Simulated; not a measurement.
# CdS (Fm-3m): from the cell to its phonons

Wanted: vibrations and spectra of CdS (Fm-3m); the cell is already relaxed. After the zone centre comes a 4×4×4 q mesh on a 16×16×16 k mesh.

Main program and level: unnamed code; DFT LDA, scalar-relativistic, plane waves, PAW; PAW set soft_1.

## (1) Set-up

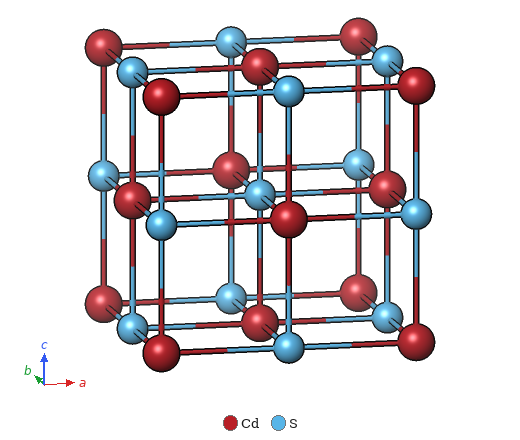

Start, viewed slightly off an axis; cadmium red, sulfur blue. This picture shows the conventional cell, with its axes. Some periodic images of atoms are drawn too.

As a file:

```cif
data_structure
_symmetry_space_group_name_H-M 'Fm-3m'
_symmetry_Int_Tables_number 225
_cell_length_a 5.3397
_cell_length_b 5.3397
_cell_length_c 5.3397
_cell_angle_alpha 90.000
_cell_angle_beta 90.000
_cell_angle_gamma 90.000
_cell_volume 152.25
loop_
_atom_site_label
_atom_site_type_symbol
_atom_site_symmetry_multiplicity
_atom_site_Wyckoff_symbol
_atom_site_fract_x
_atom_site_fract_y
_atom_site_fract_z
_atom_site_occupancy
Cd1 Cd 4 a 0.00000 0.00000 0.00000 1
S1 S 4 b 0.50000 0.00000 0.00000 1
```

## (2) Zone-centre response

The cell comes from relaxations at this level that are not shown. The zone centre comes first: it holds the modes that light can see, as far as symmetry allows. No field response is asked, since the mesh shows no gap.

input.yaml reads:

```yaml
crystal:
  lattice:
    - [0.0, 2.6698506594, 2.6698506594]
    - [2.6698506594, 0.0, 2.6698506594]
    - [2.6698506594, 2.6698506594, 0.0]
  atoms:
    - { symbol: Cd, position: [0.0, 0.0, 0.0] }
    - { symbol: S, position: [0.5, 0.5, 0.5] }
kpoints:
  mp_grid: { grid: [16, 16, 16] }
hamiltonian:
  xc: lda
  pseudopotentials: { kind: paw, paw: { folder: soft_1 }, xc_functional: pbe }
scf:
  occupations: { method: methfessel_paxton, width: 0.2 }
output:
  eigenvalues: true
phonons:
  method: dfpt
```

Started as:

```
dft run input.yaml --threads 4 --pin off --max-ram 10240MiB --backend cpu --events-out ev --progress --plain --runs-dir out
```

Numbers of over 12 decimals in the logs are rounded to 6 here.

The program printed:

```text
Engine: dft, aarch64-unknown-linux-gnu
Pseudopotentials: kind: paw
Pseudopotential: Cd, paw, valence charge 20, recommended cutoff 420 eV (normal), soft_1/Cd.paw
Pseudopotential: S, paw, valence charge 6, recommended cutoff 420 eV (normal), soft_1/S.paw
Functional definition: SPW92
  exchange = slater_x
  correlation = pw_c
Crystal: 2 atoms, lattice volume = 38.062 Å³
Basis set: ecut = 420 eV, 725 PW (Γ), exchange–correlation on 54×54×54 points (8 copies of the dense FFT grid, shifted against one another)
Bands: 17, of which v1, the nominal top of the filled ones, is band 13 counted from 1 (12 counted from 0)
Symmetry: 48 space group operations
k-points: 349 of 4096 (irreducible under 8 space group operations, time reversal used)
Non-local potential: Cd, projectors of the file, l = 0: 3, l = 1: 2, l = 2: 2, l = 3: 1
Non-local potential: S, projectors of the file, l = 0: 2, l = 1: 2, l = 2: 1
PAW form: soft (Blöchl's): semilocal exchange-correlation on the pseudo side does not see the compensation charge
PAW frozen core: Cd, regenerated for the run's functional, and the local potential with it (the file was generated under x = pbe(κ = 0.804, μ = 0.219515), c = pbe(β = 0.066725))
PAW frozen core: S, regenerated for the run's functional, and the local potential with it (the file was generated under x = pbe(κ = 0.804, μ = 0.219515), c = pbe(β = 0.066725))
PAW one-centre angular grid: Cd, 590 points (default); XC on 64 Gauss nodes
PAW one-centre angular grid: S, 110 points (default); XC on 64 Gauss nodes
Initial density: superposition of atomic densities (chi_scale 0.1, normalization cell, long waves kept (reshape's long-wave potential 0.00 eV rms))
Initial wavefunctions: pseudopotential atomic-orbital guess
Functional: x = slater, c = lda
SCF iter   1: F=—  HF=-8988.607521 eV  |F-HF|=—  |Δ(HF+E_count)|=         —  Δρ=2.45e-2  dr2=1.71e-1  ethr=3.10e-3  ⟨swp⟩=6.4  Hψ=30418  notcnv=0
preconditioner: auto → none  [insulator: Δε(μ)=0.223 eV  Ē_g=12.801 eV  σ=0.200 eV  W_gap=0.78  n_scr=14 (ndim 8)  ℏωp=25.5 eV  f_vac=0.000  D(μ)=0.16/eV (n_scr^D=0)  ε∞_Penn≈5.0]
SCF iter   2: F=—  HF=-8988.558284 eV  |F-HF|=—  |Δ(HF+E_count)|=   4.92e-2  S|Δr|=    0.00e0  Δρ=9.67e-3  dr2=1.54e-2  ethr=6.57e-4  ⟨swp⟩=2.7  Hψ=12076  notcnv=0
SCF iter   3: F=—  HF=-8988.557215 eV  |F-HF|=—  |Δ(HF+E_count)|=   1.07e-3  S|Δr|=    0.00e0  Δρ=3.85e-3  dr2=2.43e-3  ethr=5.93e-5  ⟨swp⟩=1.0  Hψ=5952  notcnv=0
SCF iter   4: F=—  HF=-8988.557148 eV  |F-HF|=—  |Δ(HF+E_count)|=   6.77e-5  S|Δr|=    0.00e0  Δρ=2.04e-4  dr2=1.45e-5  ethr=9.36e-6  ⟨swp⟩=1.5  Hψ=6180  notcnv=0
SCF iter   5: F=—  HF=-8988.557130 eV  |F-HF|=—  |Δ(HF+E_count)|=   1.75e-5  S|Δr|=    0.00e0  Δρ=1.24e-4  dr2=4.32e-6  ethr=5.57e-8  ⟨swp⟩=3.1  Hψ=12694  notcnv=0
SCF iter   6: F=—  HF=-8988.557135 eV  |F-HF|=—  |Δ(HF+E_count)|=   5.20e-6  S|Δr|=    0.00e0  Δρ=5.27e-5  dr2=7.49e-7  ethr=1.66e-8  ⟨swp⟩=2.1  Hψ=8745  notcnv=0
SCF iter   7: F=—  HF=-8988.557133 eV  |F-HF|=—  |Δ(HF+E_count)|=   2.61e-6  S|Δr|=    0.00e0  Δρ=1.28e-5  dr2=4.34e-8  ethr=2.88e-9  ⟨swp⟩=2.4  Hψ=9587  notcnv=0
SCF iter   8: F=—  HF=-8988.557133 eV  |F-HF|=—  |Δ(HF+E_count)|=   1.14e-8  S|Δr|=    0.00e0  Δρ=1.41e-6  dr2=5.03e-10  ethr=1.67e-10  ⟨swp⟩=2.0  Hψ=8768  notcnv=0
SCF iter   9: F=-8988.557133 eV  HF=-8988.557133 eV  |F-HF|=0.00e0  |Δ(HF+E_count)|=  1.40e-10  S|Δr|=    0.00e0  Δρ=9.76e-8  dr2=2.84e-12  ethr=1.00e-12  ⟨swp⟩=5.1  Hψ=31399  notcnv=0
SCF 1 converged in 9 iterations: F = -8988.557133 eV  dr2 = 2.84e-12
  greatest PAW one-centre occupation: 1.001 electrons in one spin orbital (limit 2), on the Cd atom at site 0 (counted from 0), in its partial waves of l = 0
DFPT response loops at Γ: preconditioner auto → Kerker (q_TF=auto, 2.560 Å⁻¹) (partly filled bands, converged f_vac=0.000); β = 1.00, the filter's whole step (`scf.mixing.beta` (0.50) is not read by the response loops under this deck's `scf.mixing.preconditioner`; to damp them name `kerker` or `kerker_dos`, under which they read `scf.mixing.beta`, and type it under 1.00, their step now; both keys bind the ground state too); Broyden in place of MSR1
SCF converged after 9 iterations
Stability not checked: this state was not tested for a lower state beside it, because cold or Methfessel-Paxton smearing, or corrected tetrahedra, fill the levels in a way that the test cannot read (fill_not_monotonic; see scf.lower_state_search)
Free energy (F): -8988.557133 eV
Harris-Foulkes:  -8988.557133 eV  (|F-HF|=0.00e0)
Internal energy: -8988.559394 eV  (E = F + TS)
E sigma→0 (E₀):  -8988.557698 eV
Entropy (-TS):   0.002261 eV (1.131 meV/atom)
Fermi energy:    10.783940 eV
--- Per-component energies (eV) ---
  E_band       = -418.461444
  E_kinetic    = 548.126797
  E_local      = -3455.558178  (includes V_loc(G=0)·N_el)
  E_nonlocal   = 163.733551
  E_hartree    = 1587.287738
  E_xc         = -244.541917
  E_vxc        = -279.932900  (∫ρ·V_xc dr)
  E_paw        = -4540.518601  (= ΣΔE_a)
  E_vpaw       = -569.406552  (= ΣTr[D̂ρ^β])
  E_aug_tail   = 0.000274  (compensation charges beyond the density's cutoff)
  E_ewald      = -3048.008825
  E_core_change = 0.919767  (= ΣΔE_core)
  E_smearing   = 0.002261  (= −TS)
  E_closure    = 0.000000  (closes the sum)
  Σ components = -8988.557133   (vs F -8988.557133, Δ=0.00e0)
--- Band table (eV; the first three rows and the last of 349) ---
  k-point 0: bands = [... 9 lower, 2.8670, 9.7502, 9.7502, 9.7502, 11.6997, 19.8095, 19.8095, 19.8095]
  k-point 1: bands = [... 9 lower, 2.8761, 9.3399, 9.7825, 9.7825, 12.1061, 19.3277, 19.7807, 19.7807]
  k-point 2: bands = [... 9 lower, 2.9034, 8.5554, 9.8754, 9.8754, 12.8650, 18.5326, 19.4980, 19.4980]
  k-point 348: bands = [... 9 lower, 3.8298, 7.0433, 7.0433, 7.4388, 14.1876, 17.3348, 18.2425, 18.2425]
--- Phonons (Γ-DFPT): 2 representative perturbations + reference, on 349 of 4096 k-points (Σ response iterations 6) ---
  k mesh reduced under 8 symmetry operations, with k and −k counted as one. Each operation leaves every solved perturbation unchanged. A smaller set is not used because it would not reduce the number of displacements times k-points to solve
  ASR residual: 9.761e-5 → 0.000e0 eV/Å²; symmetrization residual: 3.838e-7 eV/Å²
  ASR residual per site (eV/Å²): 3.27e-5 9.76e-5
  Γ frequencies (cm⁻¹): 0.00 0.00 0.00 151.82 151.82 151.82
  non-analytic LO–TO correction: not included (Born effective charges unavailable; polar crystals: no LO–TO splitting at Γ)
```

Run time: 13 s. Hardware: 4 threads of Arm Neoverse V2, shared host; peak memory 0.8 GiB; 50 s of CPU time.

In the SCF lines HF is the Harris–Foulkes energy and dr2 the Hartree energy of the density residual, in eV; the loop may stop once dr2 is under the threshold and the program's other checks hold. Hψ counts applications of the Hamiltonian.

Numbers from this step:

```yaml
volume_per_atom: 19.03 Å³
gap_on_the_k_mesh: 0 eV
sum_rule_residual_before_enforcement: 9.76e-5 eV/Å²
point_group: m-3m
highest_optical_mode_at_the_zone_centre_no_lo_to_term: 151.8 cm⁻¹
lowest_optical_zone_centre_mode: 151.8 cm⁻¹
```

Patterns of degenerate modes are one choice out of their space. Modes at Γ, with each element's share of the kinetic energy:

```csv
mode,frequency (cm⁻¹),symmetry,Cd %,S %
1,0.0,acoustic,78,22
2,0.0,acoustic,78,22
3,0.0,acoustic,78,22
4,151.8,T1u,22,78
5,151.8,T1u,22,78
6,151.8,T1u,22,78
```

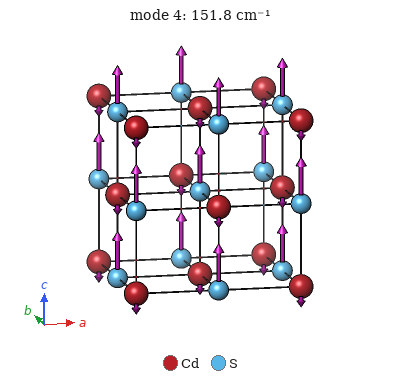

Displacement patterns of mode 4 at Γ; arrows are exaggerated. Some periodic images of atoms are drawn too.

Before it was imposed, the acoustic sum rule was missed by 9.8e-5 eV/Å². Small misses are needed for a sound result but don't prove that mesh and cutoff are converged. The lowest optical mode is real, 152 cm⁻¹.

## (3) Response at finite wavevector

Stability and thermal properties need the whole zone. Linear response on a 4×4×4 q mesh gives force constants as far as a supercell of that size would.

input.yaml: that of step 2 with these lines changed.

```diff
@@ -19 +19,8 @@
   method: dfpt
+  qmesh: [4, 4, 4]
+  temperatures: { t_max: 1000, t_step: 50 }
+  qpath:
+    path:
+      - [[0.0, 0.0, 0.0], [0.5, 0.0, 0.5], [0.625, 0.25, 0.625]]
+      - [[0.375, 0.375, 0.75], [0.0, 0.0, 0.0], [0.5, 0.5, 0.5], [0.5, 0.25, 0.75], [0.5, 0.0, 0.5]]
+    npoints: 10
```

The program printed:

```text
[...]
Crystal: 2 atoms, lattice volume = 38.062 Å³
Basis set: ecut = 420 eV, 725 PW (Γ), exchange–correlation on 54×54×54 points (8 copies of the dense FFT grid, shifted against one another)
Bands: 17, of which v1, the nominal top of the filled ones, is band 13 counted from 1 (12 counted from 0)
Symmetry: 48 space group operations
k-points: 145 of 4096
[...]
SCF iter   1: F=—  HF=-8988.607499 eV  |F-HF|=—  |Δ(HF+E_count)|=         —  Δρ=2.45e-2  dr2=1.71e-1  ethr=3.10e-3  ⟨swp⟩=6.3  Hψ=12601  notcnv=0
[...]
SCF iter   9: F=-8988.557133 eV  HF=-8988.557133 eV  |F-HF|=3.64e-12  |Δ(HF+E_count)|=  1.47e-10  S|Δr|=    0.00e0  Δρ=9.89e-8  dr2=2.85e-12  ethr=1.00e-12  ⟨swp⟩=5.1  Hψ=13052  notcnv=0
SCF 1 converged in 9 iterations: F = -8988.557133 eV  dr2 = 2.85e-12
[...]
iter 1 solved again at ethr=2.73e-8 eV; its pass at ethr=3.10e-3 eV (dr2=7.10e-6 eV) is discarded
SCF iter   1: F=—  HF=-8988.557128 eV  |F-HF|=—  |Δ(HF+E_count)|=         —  Δρ=4.06e-7  dr2=2.88e-11  ethr=2.73e-8  ⟨swp⟩=4.4  Hψ=20886  notcnv=0
eigensolver tolerance schedule: the retry pair's looser diagonalisation over-reported the residual by 246149.75 of it (diagonalisation noise at an unbounded share of the residual, at the tolerance the schedule requests for it); recorded, not acted on — ethr = c·dr2/N_el stays at c = 1.0e-1
[...]
SCF iter   2: F=—  HF=-8988.557133 eV  |F-HF|=—  |Δ(HF+E_count)|=   4.98e-6  S|Δr|=    0.00e0  Δρ=4.51e-7  dr2=4.98e-11  ethr=1.00e-12  ⟨swp⟩=4.0  Hψ=6096  notcnv=0
[...]
SCF iter   4: F=-8988.557133 eV  HF=-8988.557133 eV  |F-HF|=5.46e-12  |Δ(HF+E_count)|=  1.82e-12  S|Δr|=    0.00e0  Δρ=1.42e-7  dr2=4.02e-12  ethr=1.00e-12  ⟨swp⟩=2.4  Hψ=5333  notcnv=0
SCF 2 converged in 4 iterations: F = -8988.557133 eV  dr2 = 4.02e-12
phonons: the bands overlap, so this run is a metal and interpolates without the dipole-dipole term. If the crystal is really an insulator or semiconductor, its LO-TO splitting is missing
NSCF: frozen V_eff on 145 k-points
[...]
DFPT response loops at q = (0, 0, 0) (fractional): preconditioner auto → Kerker (q_TF=auto, 2.560 Å⁻¹) (partly filled bands, converged f_vac=0.000); β = 1.00, the filter's whole step (`scf.mixing.beta` (0.50) is not read by the response loops under this deck's `scf.mixing.preconditioner`; to damp them name `kerker` or `kerker_dos`, under which they read `scf.mixing.beta`, and type it under 1.00, their step now; both keys bind the ground state too); Broyden in place of MSR1
[...]
SCF converged after 9 iterations
[...]
Free energy (F): -8988.557133 eV
[...]
Internal energy: -8988.559394 eV  (E = F + TS)
E sigma→0 (E₀):  -8988.557698 eV
Entropy (-TS):   0.002261 eV (1.131 meV/atom)
Fermi energy:    10.783940 eV
[...]
--- Band table (eV; the first three rows and the last of 145) ---
  k-point 0: bands = [... 9 lower, 2.8670, 9.7502, 9.7502, 9.7502, 11.6997, 19.8095, 19.8095, 19.8095]
  k-point 1: bands = [... 9 lower, 2.8761, 9.3399, 9.7825, 9.7825, 12.1061, 19.3277, 19.7807, 19.7807]
  k-point 2: bands = [... 9 lower, 2.9034, 8.5554, 9.8754, 9.8754, 12.8650, 18.5326, 19.4980, 19.4980]
  k-point 144: bands = [... 9 lower, 3.8298, 7.0433, 7.0433, 7.4388, 14.1876, 17.3348, 18.2425, 18.2425]
--- Phonons (Γ-DFPT): 2 representative perturbations + reference (Σ response iterations 6) ---
  ASR residual: 1.005e-4 → 0.000e0 eV/Å²; symmetrization residual: 6.873e-7 eV/Å²
  ASR residual per site (eV/Å²): 3.26e-5 1.01e-4
  Γ frequencies (cm⁻¹): 0.00 0.00 0.00 151.82 151.82 151.82
--- Phonons (arbitrary-q DFPT): 8 irreducible q on the 4×4×4 mesh ---
  q = [0.0000, 0.0000, 0.0000] (star 1, of the zone-centre solve; hermiticity 6.50e-7, symmetrization 6.58e-12): -0.00 -0.00 0.00 151.82 151.82 151.82
  q = [0.0000, 0.0000, 0.2500] (star 8, 2 solved perturbations on 2176 of 4096 k-point pairs; hermiticity 8.88e-7, symmetrization 2.49e-12): 62.20 62.20 113.43 132.51 132.51 272.37
[...]
q = [0.0000, 0.2500, 0.2500] (star 6, 4 solved perturbations in 3616 linear systems a pass and spin channel, the states on 1160 of 4096 k-point pairs; hermiticity 7.97e-7, symmetrization 7.93e-13): 48.94 48.94 115.60 186.54 186.54 244.24
[...]
sum rule: each row above includes the acoustic sum rule's correction from the zone centre's row sums; it moved no ω² by more than (0.92 cm⁻¹)²
  mesh force constants: q→R imaginary residual 4.71e-18; ASR residual 1.005e-4 → 0.000e0 eV/Å²; symmetrization residual 3.553e-15 eV/Å²
  interpolated dispersion: 62 rows × 6 modes
  density of states and harmonic sums: on the 20×20×20 q-mesh, interpolated from the force constants of a 4×4×4 supercell (no non-analytic term)
  largest difference from the sums on the solved wave vectors: F 2.47e-2 eV, S 3.54e-5 and C_V 1.10e-5 eV/K
  zero-point energy: 0.052696 eV/cell   skipped modes (ω ≤ 0): 22, of them read as no rigid motion or as one in doubt: 19 (4.700e-2 modes/cell left out, lowest -71.71 cm⁻¹)   left out of the sums: 7.90e-3 of the cell's modes: C_V's classical limit lies that fraction below 3 k_B per atom; for a crystal, a wire or a layer, F and S can be off by more, and a phonons.interpolated_qmesh denser along its periods is the remedy for the sampling
```

Wall time 7.3 min (4 threads); peak memory 5.3 GiB; 28 min of CPU time.

This step gave:

```
sum-rule residual before enforcement                    : 1.01e-4 eV/Å²
lowest frequency on the path                            : -71.71 cm⁻¹
highest frequency on the path or at a solved wavevector : 286.4 cm⁻¹
lowest mode on the q mesh (acoustic modes at Γ apart)   : -71.71 cm⁻¹
```

Frequencies (cm⁻¹) solved at each irreducible wavevector; negative means imaginary. Frequencies by wavevector, by row:

| q in reciprocal lattice units | star | mode 1 | mode 2 | mode 3 | mode 4 | mode 5 | mode 6 |
| --- | --- | --- | --- | --- | --- | --- | --- |
| 0 0 0 | 1 | 0 | 0 | 0 | 151.8 | 151.8 | 151.8 |
| 0 0 0.25 | 8 | 62.2 | 62.2 | 113.4 | 132.5 | 132.5 | 272.4 |
| 0 0 -0.5 | 4 | -71.7 | -71.7 | 94.3 | 94.3 | 157.8 | 277.8 |
| 0 0.25 0.25 | 6 | 48.9 | 48.9 | 115.6 | 186.5 | 186.5 | 244.2 |
| 0 0.25 -0.5 | 24 | 73.9 | 86.8 | 117 | 163.6 | 196.7 | 266.4 |
| 0 0.25 -0.25 | 12 | 37.4 | 69.5 | 93.7 | 132.8 | 221.2 | 259.8 |
| 0 -0.5 -0.5 | 3 | 56.1 | 56.1 | 85.9 | 208.5 | 208.5 | 263.3 |
| 0.25 -0.5 -0.25 | 6 | 77.2 | 77.2 | 110 | 210.8 | 240.7 | 240.7 |

Interpolated from a 4×4×4 q mesh. The phonon branches at the labelled points (cm⁻¹):

```
    point  branch 1  branch 2  branch 3  branch 4  branch 5  branch 6
        Γ         0         0         0       152       152       152
        X        56        56        86       208       208       263
        U        77        80       102       175       244       252
jump to K        77        80       102       175       244       252
        Γ         0         0         0       152       152       152
        L       -72       -72        94        94       158       278
        W        77        77       110       211       241       241
        X        56        56        86       208       208       263
```

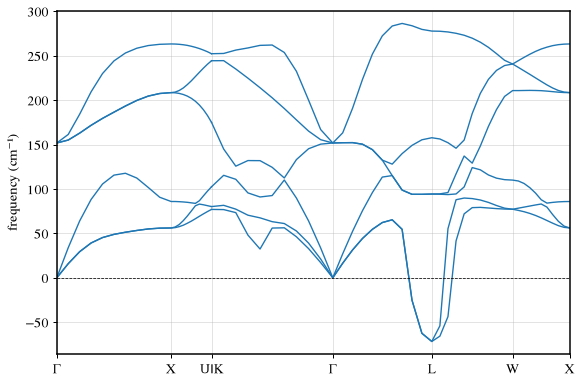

Phonon branches along the path.

The phonon density of states has structure finer than the step of the table below, so its rows give means over 20 cm⁻¹, whole bins alone (the curve runs from -72.5 to 288 cm⁻¹). Peaks (cm⁻¹: height): 77.5: 0.0597, 117.5: 0.0386, 132.5: 0.0361, 257.5: 0.0464.

Tetrahedra on a 20×20×20 mesh, mean over bins of 5 cm-1. Interpolated from a 4×4×4 q mesh. Table of phonon density of states by wavenumber; means over each step:

| wavenumber (cm⁻¹) | phonon density of states (1/cm⁻¹/cell) |
| --- | --- |
| -60 | 5.1e-4 |
| -40 | 6.6e-4 |
| -20 | 6.6e-4 |
| 0 | 8.6e-4 |
| 20 | 0.00181 |
| 40 | 0.00730 |
| 60 | 0.0360 |
| 80 | 0.0527 |
| 100 | 0.0295 |
| 120 | 0.0308 |
| 140 | 0.0219 |
| 160 | 0.0154 |
| 180 | 0.0161 |
| 200 | 0.0182 |
| 220 | 0.0139 |
| 240 | 0.00894 |
| 260 | 0.0326 |

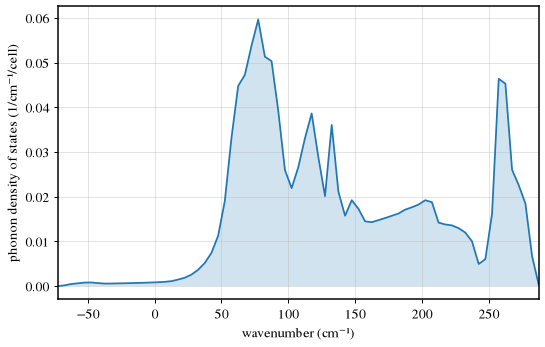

Phonon density of states against wavenumber.

The partial phonon density of states has structure finer than the step of the table below, so its rows give means over 25 cm⁻¹, whole bins alone (the curve runs from -79.2 to 304 cm⁻¹). Peaks (cm⁻¹: height): Cd 77.6: 0.0501, 118.6: 0.0270; S 65.6: 0.0102, 195.9: 0.0196, 261.0: 0.0462.

Phonopy on the run's constants, 19x19x19 mesh, Gaussian sigma 2.7 cm-1. Interpolated from a 4×4×4 q mesh. Table of partial phonon density of states by wavenumber; means over each step; values in 1/cm⁻¹/cell:

```
wavenumber (cm⁻¹)       Cd        S
              -50   8.3e-6  0.00108
              -25   1.2e-5   6.4e-4
                0   2.6e-5   3.4e-4
               25   9.9e-4  0.00131
               50   0.0134  0.00542
               75   0.0442  0.00741
              100   0.0271  0.00499
              125   0.0225  0.00740
              150  0.00645  0.00991
              175  0.00151   0.0141
              200  0.00134   0.0168
              225   8.1e-4   0.0121
              250   8.8e-4   0.0196
              275   7.2e-4   0.0185
```

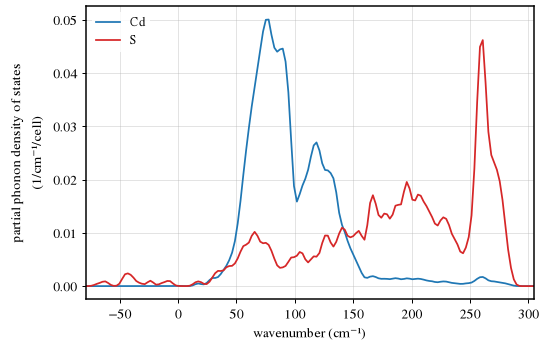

Partial phonon density of states against wavenumber.

(Continued in part 2 of 2.)

[Logs are printed without paths, hosts, clocks, repeated set-up lines and the standing remarks that a program may print on its own settings, such as how far it seeks lower states.]

[Hosts, paths, dates, database ids (printed as entryN), source tags and the programs' standing remarks are cut or masked in the printed files.]
